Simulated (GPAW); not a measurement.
# TbTe3: which magnetic order is lowest, part 2 of 2

Does TbTe3 prefer parallel or opposed moments, or none?

GPAW 26.7.0; PBE with U = 6 eV on Tb f; plane waves with GPAW's PAW setups, scalar-relativistic.

So far. Step 2 (Start 1: ferro ++): After 25 cycles the largest moment stands at 5.98 μB.

## (3) Order 2, typed as antiferro +-

Reversing part of the moments tests the sign of the couplings between them.

File order2.py:

```python
import json
import numpy as np
from ase import Atoms
from ase.parallel import paropen, parprint
from gpaw import GPAW

atoms = Atoms(['Tb', 'Tb', 'Te', 'Te', 'Te', 'Te', 'Te', 'Te'],
    cell=[[2.16849227, -13.16554245, 0.0],
         [2.16849227, 13.16554245, 0.0],
         [0.0, 0.0, 4.33865721]],
    scaled_positions=[[0.17121879, 0.82878121, 0.75],
         [0.82878121, 0.17121879, 0.25],
         [0.92464597, 0.07535403, 0.75],
         [0.07535403, 0.92464597, 0.25],
         [0.57533247, 0.42466753, 0.75],
         [0.42466753, 0.57533247, 0.25],
         [0.29318281, 0.7068172, 0.75],
         [0.7068172, 0.29318281, 0.25]],
    pbc=True,
    magmoms=[6.0, -6.0, 0.0, 0.0, 0.0, 0.0, 0.0, 0.0])
atoms.calc = GPAW(mode={'name': 'pw', 'ecut': 700},
    xc='PBE',
    kpts={'size': (6, 6, 6), 'gamma': True},
    occupations={'name': 'fermi-dirac', 'width': 0.1},
    convergence={'density': 1e-05, 'energy': 1e-05},
    maxiter=200,
    setups={'Tb': ':f,6.0'},
    symmetry={'tolerance': 1e-4},
    txt='order2.txt')
e = atoms.get_potential_energy(force_consistent=True)
res = {'free_energy': e, 'energy_sigma0': atoms.get_potential_energy(), 'fermi_energy': atoms.calc.get_fermi_level()}
res['moments'] = atoms.get_magnetic_moments().tolist()
res['total'] = atoms.get_magnetic_moment()
parprint('site moments (muB):', np.round(res['moments'], 3))
parprint(f"total moment: {res['total']:.3f} muB")
parprint(f'free energy: {e:.6f} eV')
atoms.calc.write('order2.gpw')
with paropen('results.json', 'w') as f:
    json.dump(res, f)
```

The run is started by

```console
$ OMP_NUM_THREADS=1 mpirun -n 4 gpaw python order2.py > order2.log
```

Numbers of over 12 decimals in the logs are rounded to 6 here.

The program printed:

```text
UserWarning: The angles between your unit-cell vectors are 90.0, 90.0 and 161.3 degrees.  Results may be wrong!  Please Niggli-reduce your unit-cell so that the angles are closer to 90 degrees:

  from ase.build import niggli_reduce
  niggli_reduce(atoms)

UserWarning: The angles between your unit-cell vectors are 90.0, 90.0 and 161.3 degrees.  Results may be wrong!  Please Niggli-reduce your unit-cell so that the angles are closer to 90 degrees:

  from ase.build import niggli_reduce
  niggli_reduce(atoms)

UserWarning: The angles between your unit-cell vectors are 90.0, 90.0 and 161.3 degrees.  Results may be wrong!  Please Niggli-reduce your unit-cell so that the angles are closer to 90 degrees:

  from ase.build import niggli_reduce
  niggli_reduce(atoms)

UserWarning: The angles between your unit-cell vectors are 90.0, 90.0 and 161.3 degrees.  Results may be wrong!  Please Niggli-reduce your unit-cell so that the angles are closer to 90 degrees:

  from ase.build import niggli_reduce
  niggli_reduce(atoms)

site moments (muB): [ 5.981 -5.981  0.01  -0.01  -0.01   0.01   0.015 -0.015]
total moment: -0.000 muB
free energy: -41.545837 eV

--- order2.txt ---
Input parameters:
  mode=PW(ecut=700),
  convergence={'density': 1e-05, 'energy': 1e-05},
  kpts=MonkhorstPack(size=(6, 6, 6), gamma=True),
  maxiter=200,
  occupations=Occupations(name='fermi-dirac', width=0.1),
  setups={'Tb': ':f,6.0'},
  symmetry=Symmetry(tolerance=0.0001),
  xc=XC(name='PBE')

Diagonalizing LCAO Hamiltonian
Converting LCAO to pw mode

                   Tb

                 Te  Te

             TeTe

       Te  Te

         Tb

Atoms  # Å, Bohr magnetons
|   | symbol |        x |          y |        z |    initial magnetic moments |
|---|--------|----------|------------|----------|-----------------------------|
| 0 |     Tb | 2.168492 |   8.657166 | 3.253993 | ( 0.0000,  0.0000,  6.0000) |
| 1 |     Tb | 2.168492 |  -8.657166 | 1.084664 | ( 0.0000,  0.0000, -6.0000) |
| 2 |     Te | 2.168492 | -11.181389 | 3.253993 | ( 0.0000,  0.0000,  0.0000) |
| 3 |     Te | 2.168492 |  11.181389 | 1.084664 | ( 0.0000,  0.0000,  0.0000) |
| 4 |     Te | 2.168492 |  -1.983586 | 3.253993 | ( 0.0000,  0.0000,  0.0000) |
| 5 |     Te | 2.168492 |   1.983586 | 1.084664 | ( 0.0000,  0.0000,  0.0000) |
| 6 |     Te | 2.168492 |   5.445721 | 3.253993 | ( 0.0000,  0.0000,  0.0000) |
| 7 |     Te | 2.168492 |  -5.445721 | 1.084664 | ( 0.0000,  0.0000,  0.0000) |

Unit cell  # Å
| periodic |        x |          y |        z |   lengths |     angles |
|----------|----------|------------|----------|-----------|------------|
|      yes | 2.168492 | -13.165542 | 0.000000 | 13.342933 |  90.000000 |
|      yes | 2.168492 |  13.165542 | 0.000000 | 13.342933 |  90.000000 |
|      yes | 0.000000 |   0.000000 | 4.338657 |  4.338657 | 161.293618 |

Number of symmetries: 2

BZ-sampling:
  Number of BZ points: 216
  Number of IBZ points: 68

  Monkhorst-Pack size: [6, 6, 6]
  Monkhorst-Pack shift: [0.083333, 0.083333, 0.083333]

Plane wave coefficients: 10457
Cutoff: 700.0 eV

Spin-components: 2 (collinear spins)
Bands:           49
Projectors:      46
Spin-degeneracy: 1
Datatype:        complex128

Parallelization:
  kpt:    4
  domain: 1
  band:   1

Density:
  Valence electrons: 74.0
  Components: 2
  Grid points: [84 84 27]
  Charge: 0.0  # |e|

Potential:
  Grid points: [84 84 27]

[... setups left out ...]
Reference energy: -1745974.593837  # eV

eigensolver:
  PPCG
  Converge bands: occupied
  niter=2

density mixing:
  MSR1-Mixer
  Pratt-step length: 0.05
  Maximum mixing coefficient: 0.75
  Old densities: 10
  SVD Regularization: 0.005
  Good broyden scale: 1.0
  Trust region scale: 1.0
  Backstep threshold: 4.0
  History deletion threshold: 6.0
  Fourier metric: weight=20.0, sigma=0.015

occupation numbers:
  Fermi-Dirac:
    width: 0.1000  # eV

poisson solver:
  ecut: 5600.0  # eV

xc functional:
  name: PBE with 2 nearest neighbor stencil

convergence criteria:
- Maximum integral of absolute [dens]ity change: 1e-05 electrons / valence electron
- Maximum [total energy] change in last 3 cyles: 1e-05 eV / valence electron
- Maximum integral of absolute [eigenst]ate change: 4e-08 eV^2 / valence electron
maximum number of iterations: 200

SCF iterations
|iter     |      energy | eigst |  dens |  magmom |
|---------|-------------|-------|-------|---------|
|iter:   1|       0s |  -79.173317 | +0.35 |       |  +0.0000|
|iter:   2|      69s |  -45.144334 | +1.10 | -0.31 |  -0.0000|
|iter:   3|     137s |  -40.820763 | +0.05 | -0.80 |  +0.0000|
|iter:   4|     205s |  -38.032607 | -0.26 | -0.83 |  +0.0000|
|iter:   5|     273s |  -36.659817 | -1.14 | -0.96 |  -0.0000|
|iter:   6|     337s |  -36.663371 | -1.44 | -1.19 |  +0.0000|
|iter:   7|     405s |  -37.802401 | -1.29 | -1.26 |  -0.0000|
|iter:   8|     474s |  -37.157204 | -1.49 | -1.00 |  +0.0000|
|iter:   9|     544s |  -37.665031 | -1.74 | -1.53 |  -0.0004|
|iter:  10|     614s |  -40.633470 | -1.48 | -1.73 |  +0.0253|
|iter:  11|     680s |  -40.669972 | -1.83 | -2.02 |  +0.0161|
|iter:  12|     747s |  -41.074978 | -2.46 | -2.11 |  +0.0129|
|iter:  13|     816s |  -41.347525 | -3.11 | -2.32 |  +0.0089|
|iter:  14|     885s |  -41.493148 | -3.23 | -2.52 |  +0.0036|
|iter:  15|     953s |  -41.508924 | -3.84 | -2.85 |  +0.0007|
|iter:  16|    1024s |  -41.509509 | -4.47 | -3.18 |  -0.0003|
|iter:  17|    1094s |  -41.509605c| -5.23 | -3.52 |  -0.0001|
|iter:  18|    1162s |  -41.509584c| -5.38 | -3.61 |  +0.0000|
|iter:  19|    1229s |  -41.509268c| -4.55 | -3.73 |  -0.0002|
|iter:  20|    1297s |  -41.509520c| -4.86 | -3.61 |  +0.0001|
|iter:  21|    1364s |  -41.509514c| -6.19 | -4.10 |  +0.0001|
|iter:  22|    1432s |  -41.509512c| -7.05 | -4.51 |  +0.0000|
|iter:  23|    1486s |  -41.509512c| -7.32 | -4.79 |  +0.0000|
|iter:  24|    1540s |  -41.509512c| -7.86c| -4.78 |  +0.0000|
|iter:  25|    1570s |  -41.509512c| -7.81c| -5.21c|  -0.0000|

Converged in 25 steps
Energy contributions relative to reference atoms: (reference = -1745974.593837)

Energy contributions:
  Kinetic:         -86.059216
  Coulomb:          70.741676
  Zero:              4.605399
  External:          0.000000
  Xc:              -30.761046
  Entropy:          -0.072649
  Spinorbit:         0.000000
  ----------------------------
  Free energy:     -41.545837
  Extrapolated:    -41.509512

dipole moment: (-0.000369, -0.000002, -0.000368)  # |e|*Ang

Total magnetic moment: (0.000000, 0.000000, -0.000001)

Local magnetic moments
|        x |        y |         z |
|----------|----------|-----------|
| 0.000000 | 0.000000 |  5.981365 |  # Tb   0
| 0.000000 | 0.000000 | -5.981364 |  # Tb   1
| 0.000000 | 0.000000 |  0.010374 |  # Te   2
| 0.000000 | 0.000000 | -0.010374 |  # Te   3
| 0.000000 | 0.000000 | -0.010429 |  # Te   4
| 0.000000 | 0.000000 |  0.010428 |  # Te   5
| 0.000000 | 0.000000 |  0.015288 |  # Te   6
| 0.000000 | 0.000000 | -0.015289 |  # Te   7

Fermi level: 6.876
Eigenvalues  # (at kpt = [0.000, 0.000, 0.000])
| band index |      eig [eV] | occ [0-1] |      eig [eV] | occ [0-1] |
|------------|---------------|-----------|---------------|-----------|
|          0 |       -40.093 |     1.000 |       -40.093 |     1.000 |
|        ... |               |           |               |           |
|         28 |         4.182 |     1.000 |         4.182 |     1.000 |
|         29 |         5.040 |     1.000 |         5.040 |     1.000 |
|         30 |         5.043 |     1.000 |         5.043 |     1.000 |
|         31 |         6.119 |     0.999 |         6.119 |     0.999 |
|         32 |         6.291 |     0.997 |         6.291 |     0.997 |
|         33 |         6.416 |     0.990 |         6.416 |     0.990 |
|         34 |         6.680 |     0.877 |         6.680 |     0.877 |
|         35 |         6.682 |     0.875 |         6.682 |     0.875 |
|         36 |         8.533 |     0.000 |         8.533 |     0.000 |
|         37 |         8.768 |     0.000 |         8.768 |     0.000 |
|         38 |         8.806 |     0.000 |         8.806 |     0.000 |
|         39 |         8.840 |     0.000 |         8.840 |     0.000 |
|         40 |         8.842 |     0.000 |         8.842 |     0.000 |
|         41 |         9.070 |     0.000 |         9.070 |     0.000 |
|         42 |         9.126 |     0.000 |         9.126 |     0.000 |
|         43 |         9.178 |     0.000 |         9.177 |     0.000 |
|        ... |               |           |               |           |
|         48 |         9.636 |     0.000 |         9.442 |     0.000 |

No gap
No difference between direct/indirect transitions
```

It took 28 min on 4 MPI ranks of Arm Neoverse V2, shared host; peak memory 4 GiB.

Spin moment in the augmentation sphere by atom:

```csv
atom,spin moment in the augmentation sphere (μB)
Tb1,5.98
Tb2,-5.98
Te3,0.01
Te4,-0.01
Te5,-0.01
Te6,0.01
Te7,0.02
Te8,-0.02
```

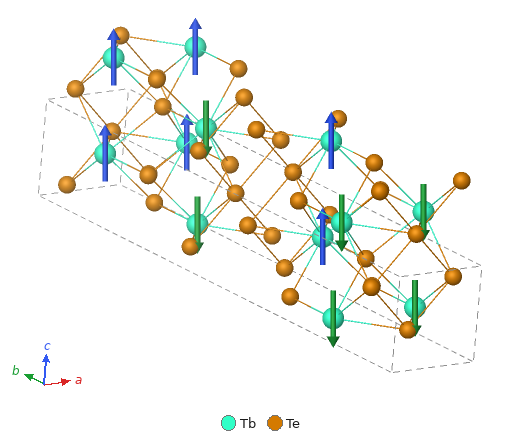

Spin moment in the augmentation sphere as arrows, the longest 5.98 μB. Up and down stand for the sign. Arrows give size and sign along the axis of quantisation, drawn up and down the page. The two directions have two colours. 1×1×2 conventional cells are drawn. Some periodic images of atoms are drawn too.

Read from the output:

```
magnetization : 0 μB
final state   : antiferromagnetic
```

It lies 0.295 meV a seeded atom over the first start, and its largest moment is 5.98 μB against 5.98 μB.

## (4) Start 3: no spin polarisation

This run holds no moments, which gives a state to set the others against.

nospin.py is the script of step 3 with these lines changed:

```diff
@@ -18,4 +18,3 @@
          [0.7068172, 0.29318281, 0.25]],
-    pbc=True,
-    magmoms=[6.0, -6.0, 0.0, 0.0, 0.0, 0.0, 0.0, 0.0])
+    pbc=True)
 atoms.calc = GPAW(mode={'name': 'pw', 'ecut': 700},
@@ -28,11 +27,7 @@
     symmetry={'tolerance': 1e-4},
-    txt='order2.txt')
+    txt='nospin.txt')
 e = atoms.get_potential_energy(force_consistent=True)
 res = {'free_energy': e, 'energy_sigma0': atoms.get_potential_energy(), 'fermi_energy': atoms.calc.get_fermi_level()}
-res['moments'] = atoms.get_magnetic_moments().tolist()
-res['total'] = atoms.get_magnetic_moment()
-parprint('site moments (muB):', np.round(res['moments'], 3))
-parprint(f"total moment: {res['total']:.3f} muB")
 parprint(f'free energy: {e:.6f} eV')
-atoms.calc.write('order2.gpw')
+atoms.calc.write('nospin.gpw')
 with paropen('results.json', 'w') as f:
```

The run is started by

```console
$ OMP_NUM_THREADS=1 mpirun -n 4 gpaw python nospin.py > nospin.log
```

The program printed:

```text
UserWarning: The angles between your unit-cell vectors are 90.0, 90.0 and 161.3 degrees.  Results may be wrong!  Please Niggli-reduce your unit-cell so that the angles are closer to 90 degrees:

  from ase.build import niggli_reduce
  niggli_reduce(atoms)

[...]
|        ... |               |           |
|         28 |         4.182 |     2.000 |
|         29 |         5.064 |     2.000 |
|         30 |         5.067 |     2.000 |
|         31 |         6.246 |     1.978 |
[...]
|         41 |         7.460 |     0.001 |
|         42 |         8.705 |     0.000 |
|         43 |         8.947 |     0.000 |
|        ... |               |           |
|         48 |         9.318 |     0.000 |

No gap
No difference between direct/indirect transitions

[key lines of the parts left out:]
Free energy:     -24.097032
Converged in 32 steps
dipole moment: (-0.000369, -0.000000, -0.000370)  # |e|*Ang
Fermi level: 6.698
```

Wall time 18 min (4 MPI ranks); peak memory 2.7 GiB.

Read from the output:

```yaml
final_state: non-magnetic (no spin polarisation)
```

It lies 8725 meV a seeded atom over the first start.

## (5) Ranking

These are free energies at a smearing of 0.1 eV, so its entropy term is in the differences. They are divided by the number of seeded atoms, so that cells of unlike size compare.

Orders:

```csv
start,final state,typed order kept,energy over the lowest (meV a seeded atom),largest site moment (μB),net moment (μB a primitive cell),mesh matched,CPU time (s)
ferro ++,ferromagnetic,yes,0,5.98,11.98,yes,7755
antiferro +-,antiferromagnetic,yes,0.295,5.981,0,yes,6660
no spin polarisation,non-magnetic,-,8725,0,0,yes,4349
```

## (6) Summary of results

```
lowest state found                      : ferromagnetic (typed ferro ++)
largest site moment                     : 5.98 μB
next state                              : antiferromagnetic, 0.295 meV a seeded atom higher
run without spin seeds, over the lowest : 8725 meV a seeded atom
```

What this shows: The lowest state found is ferromagnetic, reached from the start ferro ++, with moments up to 5.98 μB. The two lowest states lie so close that the mesh, the functional or spin–orbit coupling could swap them. Under a U a spinless open shell is left with part-filled orbitals, which the U penalises, so its energy is no clean measure of what the moments gain. Only 3 starts are shown; other collinear patterns, canted and longer-period orders are not. Open f shells have many stationary orbital fillings, so the state need not be the lowest, and spin-only moments miss the orbital part.

[Logs and program files are shortened in this print: banners, set-up blocks, solver, clock and traceback lines can be left out without a mark of their own.]

[Logs are printed without paths, hosts, clocks, repeated set-up lines and the standing remarks that a program may print on its own settings, such as how far it seeks lower states.]

[Hosts, paths, dates, database ids (printed as entryN), source tags and the programs' standing remarks are cut or masked in the printed files.]

[Where a cell is said to come from a database of computed structures, the database is the Materials Project.]
